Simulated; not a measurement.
## Single-point calculation of Na4O2

System: Na4O2.
Method: RKS PBE0-D4/def2-TZVP.

The geometry comes from this level: r2SCAN-D4/def2-SVP. Figures and captions count atoms from 1; the log counts them from 0 in places.

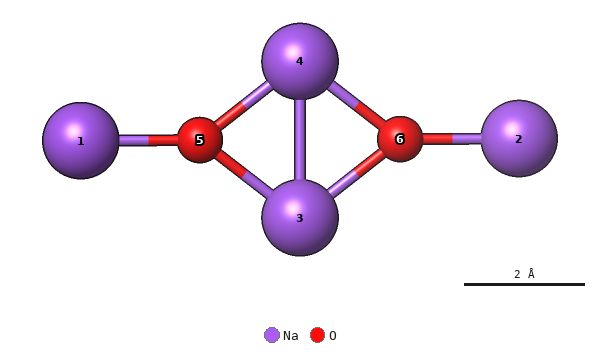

The input geometry (ball-and-stick view, seen at a tilt; atoms are numbered from 1 in the order of the input). Sticks mark near contacts. Bond lengths as drawn: Na–Na 2.62 Å and Na–O 2.00 to 2.14 Å.

### The input
```yaml
crystal:
  periodic: [false, false, false]
  atoms:
    - {symbol: Na, position_ang: [2.741199, -0.810488, 2.338771]}
    - {symbol: Na, position_ang: [-2.749399, 0.807618, -2.330210]}
    - {symbol: Na, position_ang: [-0.002417, -1.239862, -0.426800]}
    - {symbol: Na, position_ang: [0.007135, 1.241544, 0.421855]}
    - {symbol: O, position_ang: [1.260051, -0.368451, 1.063035]}
    - {symbol: O, position_ang: [-1.256580, 0.369640, -1.066651]}
basis:
  gaussian: {orbitals: def2-TZVP, initial_orbitals: start.molden}
hamiltonian: {xc: pbe0, dispersion: d4}
scf: {omitted_lower_state_checks: [starts]}
output: {forces: true, orbitals: {seedname: orbitals}}
```

Run on 2 threads of Arm Neoverse V1, 23 GiB of memory available, shared host.

Launched with:
```bash
dft run in.yaml --threads 2 --pin off --events-out ev --progress --plain --max-ram 4352MiB
```

### The program's output
```
Functional definition: PBE0
  name "PBE0"
  cite "Adamo & Barone, J. Chem. Phys. 110, 6158 (1999) doi:10.1063/1.478522"
  cite "Perdew, Burke & Ernzerhof, Phys. Rev. Lett. 77, 3865 (1996) doi:10.1103/PhysRevLett.77.3865"
  parent pbe
  parameter a = 0.25
  parameter kappa = 0.804
  parameter beta = 0.06672455060314922
  exchange = (1 - a)*pbe_x(kappa = kappa, mu = beta*pi^2/3) + a*exact_x
  correlation = pbe_c(beta = beta)
these checks for a lower state are left out or cut short: starts
1446 factors; their error is unknown
mean field evaluation 1: about -21743.2030 eV, gradient 1.4e2 eV
mean field evaluation 2: about -21746.0889 eV, gradient 3.4e0 eV
mean field evaluation 4: about -21746.2617 eV, gradient 1.7e-1 eV
mean field evaluation 8: about -21746.2619 eV, gradient 1.4e-5 eV
mean field -21746.26186852 eV, -799.1603835226 hartree, gradient 1.4e-5 eV, S^2 0.000000; 0 other end points of the search recorded, 0 dependent functions left out
the calculation of the forces begins
reference -21746.26191436 eV, -799.1603852069 hartree; 30, 30 occupied and 160, 160 virtual orbitals, 1446 factors
Total energy: -21746.36781678 eV, -799.1642770492 hartree
Atom 0 at     2.741199    -0.810488     2.338771 Å, force    -0.133336     0.040147    -0.115872 eV/Å
Atom 1 at    -2.749399     0.807618    -2.330210 Å, force     0.135319    -0.039714     0.114531 eV/Å
Atom 2 at    -0.002417    -1.239862    -0.426800 Å, force    -0.000059     0.030249     0.010478 eV/Å
Atom 3 at     0.007135     1.241544     0.421855 Å, force    -0.000166    -0.030533    -0.010189 eV/Å
Atom 4 at     1.260051    -0.368451     1.063035 Å, force     0.165745    -0.049630     0.143680 eV/Å
Atom 5 at    -1.256580     0.369640    -1.066651 Å, force    -0.167503     0.049481    -0.142629 eV/Å
Dipole moment:    -0.006333    -0.002173     0.006587 e Å
Checks for a lower state left out: starts
```

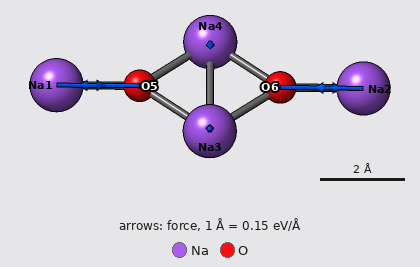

Forces on the atoms as blue arrows (ball-and-stick view, seen at a tilt; atoms are numbered from 1 in the order of the input). The largest act on O5, O6 (0.23 eV/Å); Na1, Na2 (0.18 eV/Å). The geometry is not a stationary point of this energy.

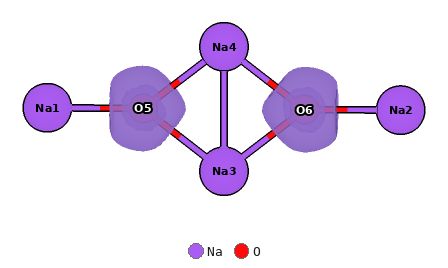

Isosurface of the electron localisation function at 0.75 (purple), seen face on. Core shells and regions of very low density are left out. Values along some short contacts: Na–O (2.00 Å): the ELF peaks at about 0.85 in the valence shell of O, 0.6 Å from its nucleus, and is about 0.15 at the midpoint. Na–Na (2.62 Å): the ELF is about 0 at the midpoint.

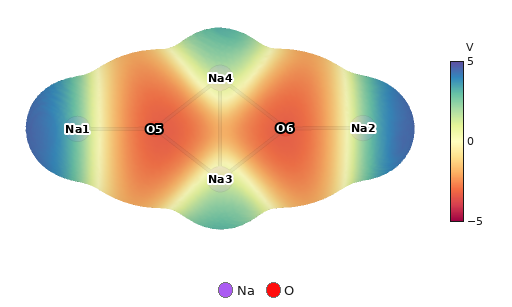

The molecular electrostatic potential painted on the density surface at 0.002 e/bohr³, seen face on; red is negative and blue positive.

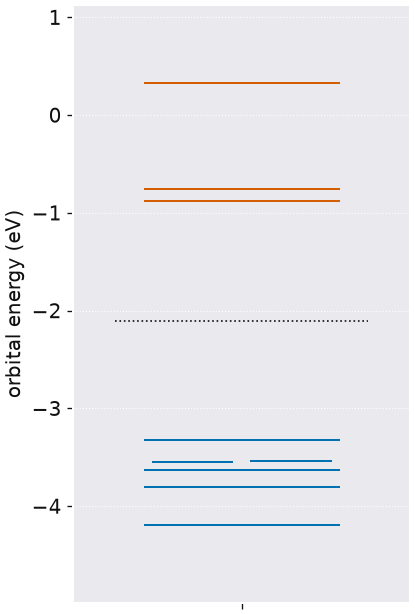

Orbital energies near the frontier; the dotted line parts filled from empty levels, and levels within 0.02 eV of each other stand side by side. Highest filled −3.32 eV, lowest empty −0.88 eV, 2.44 eV apart.

### Results in brief

| quantity | value |
| --- | --- |
| outcome | converged |
| total energy | −21746.3678 eV |
| mean-field energy | −21746.2619 eV |
| dispersion energy | −0.1059 eV |
| SCF solution under orbital rotations | stable |
| HOMO | −3.32 eV |
| LUMO | −0.88 eV |
| largest force (length of the vector) | 0.225 eV/Å |
| dipole moment | 0.05 D |
| wall time | 8.5 s (CPU time 16 s) |
| peak memory | 0.58 GiB |
